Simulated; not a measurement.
# Functionals, potentials and the resistivity of NbAs (I4_1md)

Wanted: the spread of λ and resistivity of NbAs (I4_1md) over levels of theory. The first relaxation steps of the session are not shown, so no cell shown is the starting entry, unless a step says so.

Calculated with an electronic-structure code; DFT PBE, scalar-relativistic, plane waves, PAW, in the first sound run; inputs show where later runs differ.

**Measured values to reproduce.**

For NbAs (sintered polycrystalline pellet), “Properties of Binary Transition-Metal Arsenides (TAs)” (2012, arxiv:1205.3947) gives, by relaxation calorimetry: Sommerfeld coefficient γ (electronic heat capacity coefficient, fit below 8 K) 0.28 mJ/(mol K²).

This is a report of a sequence of runs, with most program output left out.

## Step 1: The cell after earlier relaxation steps

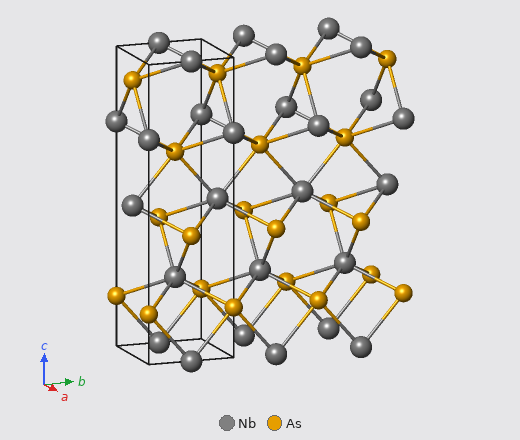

The starting structure, seen slightly off an axis (niobium grey, arsenic orange). 1×3×1 cells are drawn. This picture shows the conventional cell, with its axes. Some periodic images of atoms are drawn too.

Structure file:

```cif
data_structure
_symmetry_space_group_name_H-M 'P 1'
_symmetry_Int_Tables_number 1
_cell_length_a 6.3687
_cell_length_b 6.3687
_cell_length_c 6.3687
_cell_angle_alpha 148.352
_cell_angle_beta 148.352
_cell_angle_gamma 45.366
_cell_volume 70.89
loop_
_atom_site_label
_atom_site_type_symbol
_atom_site_fract_x
_atom_site_fract_y
_atom_site_fract_z
_atom_site_occupancy
Nb1 Nb 0.99890 0.99890 0.00000 1
Nb2 Nb 0.74890 0.24890 0.50000 1
As3 As 0.41710 0.41710 0.00000 1
As4 As 0.16710 0.66710 0.50000 1
```

## Step 2: Relaxing tightly for phonons

Phonons are second derivatives about the minimum, so the remaining forces must be small: the thresholds are tightened. Earlier relaxation steps are not shown.

input.yaml

```yaml
crystal:
  lattice:
    - [-1.7366495467, 1.7366495467, 5.8760989107]
    - [1.7366495467, -1.7366495467, 5.8760989107]
    - [1.7366495467, 1.7366495467, -5.8760989107]
  atoms:
    - { symbol: Nb, position: [-0.0010989681, -0.0010989681, 0.0] }
    - { symbol: Nb, position: [0.7489010319, 0.2489010319, 0.5] }
    - { symbol: As, position: [0.4170989681, 0.4170989681, 0.0] }
    - { symbol: As, position: [0.1670989681, 0.6670989681, 0.5] }
kpoints:
  mp_grid: { grid: [12, 12, 12] }
hamiltonian:
  xc: pbe
scf:
  occupations: { method: methfessel_paxton, width: 0.2 }
output:
  forces: true
  stress: true
  eigenvalues: true
relax:
  adjacent_minimum: "off"
  f_tol: 0.001
  max_steps: 60
  cell: { stress_tol: 0.01 }
```

On the command line:

```
dft run input.yaml --threads 8 --pin off --max-ram 16384MiB --backend cpu --events-out ev --progress --plain --runs-dir out
```

Wall time 8.2 s (8 threads of Arm Neoverse V2, shared host); peak memory 0.65 GiB.

Little changed from the start: no atom moved by 0.005 Å and no cell edge by 0.1 %.

Numbers from this step:

* pressure: -0.006443 GPa
* volume per atom: 17.72 Å³
* metallic on mesh: yes
* gap on the k-mesh: 0 eV

The largest force is now 9.9e-4 eV/Å and the largest stress component 0.0096 GPa.

## Step 3: Tight relaxation (LDA, PAW)

The cell is relaxed at this level, with tight thresholds.

This step: DFT LDA, scalar-relativistic, plane waves, PAW.

input.yaml, as its differences from that of step 2:

```diff
@@ -13,3 +13,3 @@
 hamiltonian:
-  xc: pbe
+  xc: lda
 scf:
```

Total energies of two functionals don't compare.

It took 23 s on 8 threads; peak memory 0.66 GiB.

Relaxation path:

```
step  energy less that of the first step (eV)  largest force component (eV/Å)  pressure (GPa)  volume (Å³)
   1                                   0.0000                          0.0093           -8.54        70.89
   2                                   0.0634                          0.0331           13.42        63.19
   3                                  -0.0979                          0.0068           -0.95        67.71
   4                                  -0.0991                          0.0096            0.09        67.29
   5                                  -0.0992                          0.0000            0.00        67.34
   6                                  -0.0987                          0.0000           -0.01        67.34
```

The log counts 1 steps on a newly chosen plane-wave basis, not all of them marked here; energy and pressure can jump at such steps. Relaxation step 2 was tried and not accepted.

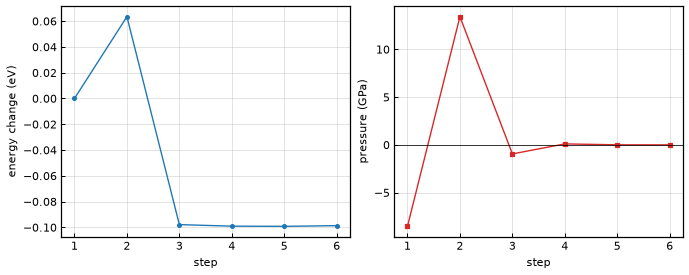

Energy and pressure along the relaxation.

```
conventional cell, symmetrised  before   after  change
                         a (Å)   3.473   3.418  -1.6 %
                         b (Å)   3.473   3.418  -1.6 %
                         c (Å)  11.752  11.530  -1.9 %
              volume (Å³/atom)   17.72   16.83  -5.0 %
```

The relaxed structure:

```cif
data_structure
_symmetry_space_group_name_H-M 'P 1'
_symmetry_Int_Tables_number 1
_cell_length_a 6.2512
_cell_length_b 6.2512
_cell_length_c 6.2512
_cell_angle_alpha 148.271
_cell_angle_beta 148.271
_cell_angle_gamma 45.485
_cell_volume 67.34
loop_
_atom_site_label
_atom_site_type_symbol
_atom_site_fract_x
_atom_site_fract_y
_atom_site_fract_z
_atom_site_occupancy
Nb1 Nb 0.99875 0.99875 0.00000 1
Nb2 Nb 0.74875 0.24875 0.50000 1
As3 As 0.41725 0.41725 0.00000 1
As4 As 0.16725 0.66725 0.50000 1
```

Numbers from this step:

```
gap by band count : 0.004926 eV
pressure          : -0.007360 GPa
volume per atom   : 16.83 Å³
```

The largest force is now 1.5e-5 eV/Å and the largest stress component 0.0096 GPa, small enough for phonons.

## Step 4: Resistivity: LDA at its own relaxed cell

The functional sets the lattice constant, the bands and the force constants.

input.yaml

```yaml
crystal:
  lattice:
    - [-1.7088378197, 1.7088378197, 5.7651466106]
    - [1.7088378197, -1.7088378197, 5.7651466106]
    - [1.7088378197, 1.7088378197, -5.7651466106]
  atoms:
    - { symbol: Nb, position: [-0.0012474349, -0.0012474349, 0.0] }
    - { symbol: Nb, position: [0.7487525651, 0.2487525651, 0.5] }
    - { symbol: As, position: [0.4172474349, 0.4172474349, 0.0] }
    - { symbol: As, position: [0.1672474349, 0.6672474349, 0.5] }
kpoints:
  mp_grid: { grid: [6, 6, 6] }
hamiltonian:
  xc: lda
scf:
  occupations: { method: methfessel_paxton, width: 0.2 }
output:
  eigenvalues: true
phonons:
  method: dfpt
  qmesh: [2, 2, 2]
  temperatures: { t_max: 1000, t_step: 50 }
  qpath:
    path:
      - [[0.0, 0.0, 0.0], [0.0, 0.0, 0.5], [0.25, 0.25, 0.25], [0.0, 0.5, 0.0], [0.0, 0.0, 0.0], [0.5, 0.5, -0.5], [0.27196448, 0.72803552, -0.27196448]]
      - [[-0.27196448, 0.27196448, 0.27196448], [0.0, 0.0, 0.0]]
      - [[0.0, 0.0, 0.5], [-0.04392897, 0.04392897, 0.5]]
      - [[0.5, 0.5, -0.04392897], [0.5, 0.5, -0.5]]
    npoints: 10
  electrical_resistivity:
    mesh: [12, 12, 12]
    temperatures: [20.0, 50.0, 80.0, 100.0, 150.0, 200.0, 273.0, 300.0, 400.0, 500.0, 600.0, 800.0]
  superconductivity: { mesh: [12, 12, 12], eliashberg_equations: false }
  electron_occupations: "off"
```

It took 2.5 min on 8 threads; peak memory 1.2 GiB.

The run ended with an error.

The program's message: “electrical resistivity: no band crosses the Fermi level on the mesh, and what is asked for on it is of metals alone: remove phonons.electrical_resistivity and phonons.superconductivity, or, if the cry …”

No band crosses the Fermi level on this mesh, so there is nothing to scatter: at this level the crystal is a semimetal or has a gap.

## Step 5: Tight relaxation (PBEsol, PAW)

This step: DFT PBEsol, scalar-relativistic, plane waves, PAW.

input.yaml

```yaml
crystal:
  lattice:
    - [-1.7366495467, 1.7366495467, 5.8760989107]
    - [1.7366495467, -1.7366495467, 5.8760989107]
    - [1.7366495467, 1.7366495467, -5.8760989107]
  atoms:
    - { symbol: Nb, position: [-0.0010989681, -0.0010989681, 0.0] }
    - { symbol: Nb, position: [0.7489010319, 0.2489010319, 0.5] }
    - { symbol: As, position: [0.4170989681, 0.4170989681, 0.0] }
    - { symbol: As, position: [0.1670989681, 0.6670989681, 0.5] }
kpoints:
  mp_grid: { grid: [12, 12, 12] }
hamiltonian:
  xc: pbesol
scf:
  occupations: { method: methfessel_paxton, width: 0.2 }
output:
  forces: true
  stress: true
  eigenvalues: true
relax:
  adjacent_minimum: "off"
  f_tol: 0.001
  max_steps: 60
  cell: { stress_tol: 0.01 }
```

Wall time 23 s (8 threads); peak memory 0.67 GiB.

Step by step:

```
step  energy less that of the first step (eV)  largest force component (eV/Å)  pressure (GPa)  volume (Å³)
   1                                   0.0000                          0.0031           -5.46        70.89
   2                                   0.0216                          0.0134            7.69        65.86
   3                                  -0.0405                          0.0029           -0.37        68.73
   4                                  -0.0407                          0.0038            0.02        68.56
   5                                  -0.0408                          0.0000            0.00        68.57
   6                                  -0.0404                          0.0000            0.00        68.57
```

The log counts 1 steps on a newly chosen plane-wave basis, not all of them marked here; energy and pressure can jump at such steps. Relaxation step 2 was tried and not accepted.

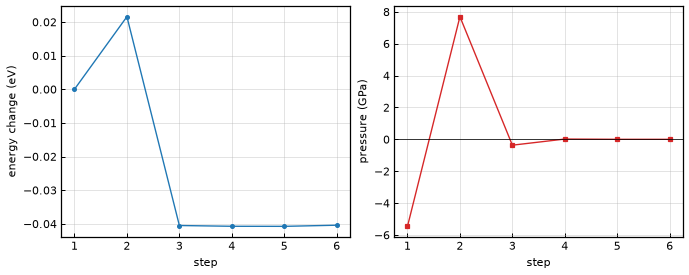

Energy and pressure along the relaxation.

```
conventional cell, symmetrised  before   after  change
                         a (Å)   3.473   3.439  -1.0 %
                         b (Å)   3.473   3.439  -1.0 %
                         c (Å)  11.752  11.594  -1.3 %
              volume (Å³/atom)   17.72   17.14  -3.3 %
```

Final coordinates:

```xyz
4
Lattice="-1.7197 1.7197 5.7971 1.7197 -1.7197 5.7971 1.7197 1.7197 -5.7971" Properties=species:S:1:pos:R:3 pbc="T T T"
Nb    0.0000    0.0000   -0.0146
Nb    0.0000    1.7197    2.8839
As    0.0000    0.0000    4.8377
As    1.7197    0.0000    1.9392
```

Numbers from this step:

* gap by band count: 0.001644 eV
* pressure: -7.92e-4 GPa
* volume per atom: 17.14 Å³

The largest force is now 3.0e-5 eV/Å and the largest stress component 8.9e-4 GPa, small enough for phonons.

## Step 6: Electron–phonon run: PBEsol at its own relaxed cell

input.yaml

```yaml
crystal:
  lattice:
    - [-1.7196570727, 1.7196570727, 5.7970557225]
    - [1.7196570727, -1.7196570727, 5.7970557225]
    - [1.7196570727, 1.7196570727, -5.7970557225]
  atoms:
    - { symbol: Nb, position: [-0.0012576756, -0.0012576756, 0.0] }
    - { symbol: Nb, position: [0.7487423244, 0.2487423244, 0.5] }
    - { symbol: As, position: [0.4172576756, 0.4172576756, 0.0] }
    - { symbol: As, position: [0.1672576756, 0.6672576756, 0.5] }
kpoints:
  mp_grid: { grid: [6, 6, 6] }
hamiltonian:
  xc: pbesol
scf:
  occupations: { method: methfessel_paxton, width: 0.2 }
output:
  eigenvalues: true
phonons:
  method: dfpt
  qmesh: [2, 2, 2]
  temperatures: { t_max: 1000, t_step: 50 }
  qpath:
    path:
      - [[0.0, 0.0, 0.0], [0.0, 0.0, 0.5], [0.25, 0.25, 0.25], [0.0, 0.5, 0.0], [0.0, 0.0, 0.0], [0.5, 0.5, -0.5], [0.27199929, 0.72800071, -0.27199929]]
      - [[-0.27199929, 0.27199929, 0.27199929], [0.0, 0.0, 0.0]]
      - [[0.0, 0.0, 0.5], [-0.04399859, 0.04399859, 0.5]]
      - [[0.5, 0.5, -0.04399859], [0.5, 0.5, -0.5]]
    npoints: 10
  electrical_resistivity:
    mesh: [12, 12, 12]
    temperatures: [20.0, 50.0, 80.0, 100.0, 150.0, 200.0, 273.0, 300.0, 400.0, 500.0, 600.0, 800.0]
  superconductivity: { mesh: [12, 12, 12], eliashberg_equations: false }
  electron_occupations: "off"
```

Wall time 2.5 min (8 threads); peak memory 1.3 GiB.

The run ended with an error.

The program's message: “electrical resistivity: no band crosses the Fermi level on the mesh, and what is asked for on it is of metals alone: remove phonons.electrical_resistivity and phonons.superconductivity, or, if the cry …”

No band crosses the Fermi level on this mesh, so there is nothing to scatter: at this level the crystal is a semimetal or has a gap.

(Continued in part 2 of 3.)

[Logs are printed without paths, hosts, clocks, repeated set-up lines and the standing remarks that a program may print on its own settings, such as how far it seeks lower states.]

[Hosts, paths, dates, database ids (printed as entryN), source tags and the programs' standing remarks are cut or masked in the printed files.]
